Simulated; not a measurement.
# AlP (F-43m): stress along the axis against strain, fitted and tested on a withheld row

The database entry behind the starting cell differs from later determinations by our own check (0.1 to 0.3 % short, probably kX units), so it need not match the best structure at ambient conditions.

System: AlP (F-43m), 1 Al and 1 P in the cell. From the study “AlP (F-43m) under uniaxial strain along [110]”.

Method: DFT PBE, scalar-relativistic, plane waves, PAW; PAW set soft_1. Settings shared by all rows: cutoff 420 eV. Only the zone centre was solved, so an instability at another wavevector cannot show here.

Stress is positive in compression; energies are extrapolated to zero smearing, and E0 is that at rest; the edges not held and the atoms are relaxed in each cell.

The table, with one value held back:

```csv
strain (%),stress along the axis (GPa)
-4,5.369
-3,3.949
-2,2.583
-1,1.268
0,0.006
1,-1.214
2,-2.382
3,-3.504
4,?
```

Q: Choose a law, fit it, and give the withheld stress along the axis (strain = 4 %).

**Law.** Hooke's law makes the stress proportional to the strain at first, and higher-order elasticity bends the line, so a cubic is fitted; stress is positive in compression. In symbols, σ = c0 + c1 x + c2 x² + c3 x³, x in %, with stress along the axis in GPa.

**Fit.** Least squares on 8 rows gives c0 = 0.0035996, c1 = -1.24027, c2 = 0.024328 and c3 = -2.2980e-4.

```csv
strain (%),computed,fit,computed − fit
-4,5.369,5.3686,0.0004
-3,3.949,3.9496,-0.0006
-2,2.583,2.5833,-0.0003
-1,1.268,1.2684,-0.0004
0,0.006,0.0036,0.0024
1,-1.214,-1.2126,-0.0014
2,-2.382,-2.3815,-0.0005
3,-3.504,-3.5045,0.0005
```

The slope at zero strain gives a Young’s modulus of −100 c1 = 124 GPa along [110].

**Prediction.** At strain = 4 % the law predicts -4.5829 GPa. The computed value is -4.581 GPa, 0.0019 above the prediction (under 0.1 % of it). The row lies beyond the fitted rows, so this is an extrapolation. The miss is 1.8 times the rms residual of the fit, 0.0011.

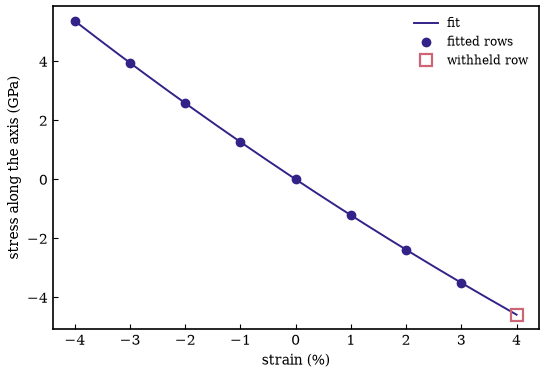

The rows, the fitted law and the withheld row.

Measured cost of this study's runs, whether or not they are used above (PBE, AlP, 2 atoms, cutoff 420 eV), all on 4 threads of Arm Neoverse V2, shared host:

| run | k-mesh | runs | wall time |
| --- | --- | --- | --- |
| cell relaxation | 8×8×8 | 1 | 1.5 s |
| cell relaxation | 12×12×12 | 9 | 1.5 to 12 s each |
| DFPT phonons | 12×12×12 | 9 | 12 to 14 s each |

[Logs are printed without paths, hosts, clocks, repeated set-up lines and the standing remarks that a program may print on its own settings, such as how far it seeks lower states.]

[Hosts, paths, dates, database ids (printed as entryN), source tags and the programs' standing remarks are cut or masked in the printed files.]
